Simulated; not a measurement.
# SrAlSi(001) seen layer by layer

A film of SrAlSi (space group P6̄m2) with (001) faces that both end in Al and Si, which leaves the slab with another make-up than the crystal, 7 atomic planes thick (a = 4.250 Å in the plane). Dots are coloured by the share of each state in the outer layers of the two faces and the vacuum beyond; lines join the levels by number. Taken from a PBEsol calculation by the program (a plane-wave cutoff of 420 eV and 12 × 12 × 1 k-points). Zero is the Fermi level.

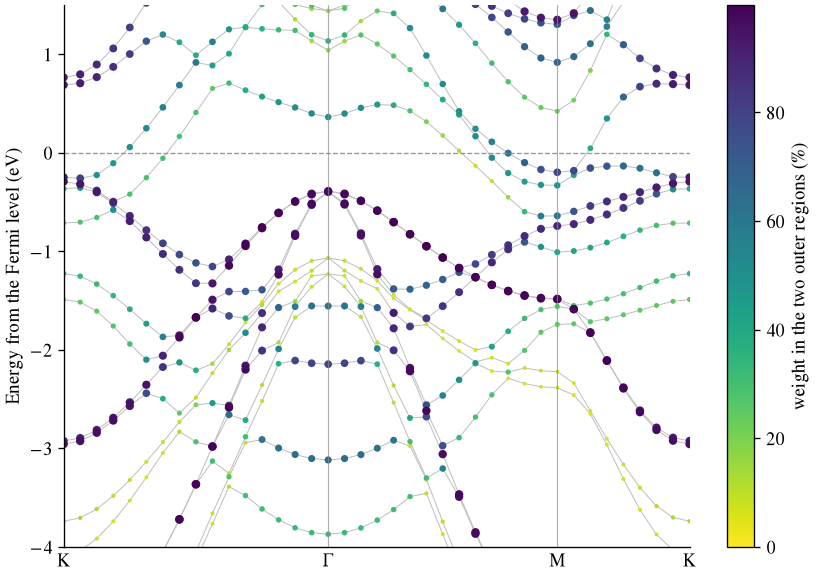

The most surface-bound level at the labelled points is the one at −1.49 eV at M, with 99 % of its weight in the two outer regions.

| point | energy (eV) | weight in the two outer regions (%) | weight in the middle region (%) |
| --- | --- | --- | --- |
| M | −1.49 | 99 | 0 |
| Γ | −0.40 | 98 | 1 |
| K | −2.96 | 96 | 1 |

That is how surface states and resonances show up in a slab. With only 7 planes, though, a film level with a node in the middle can look much the same. For comparison, half of all levels shown have more than 52 % of their weight in the outer regions and more than 17 % in the middle one. In a film of 7 planes other surface states can reach the middle too and so miss this list.

Whether SrAlSi takes this crystal structure at room conditions isn't tested here. Spin–orbit coupling is left out.

The run (SCF, states at listed k-points, fields at the nuclei and DOS, PBEsol, Sr3Al4Si4, 11 atoms, k-mesh 12×12×1, cutoff 420 eV) took 76 s on 2 threads of Arm Neoverse V1, shared host.
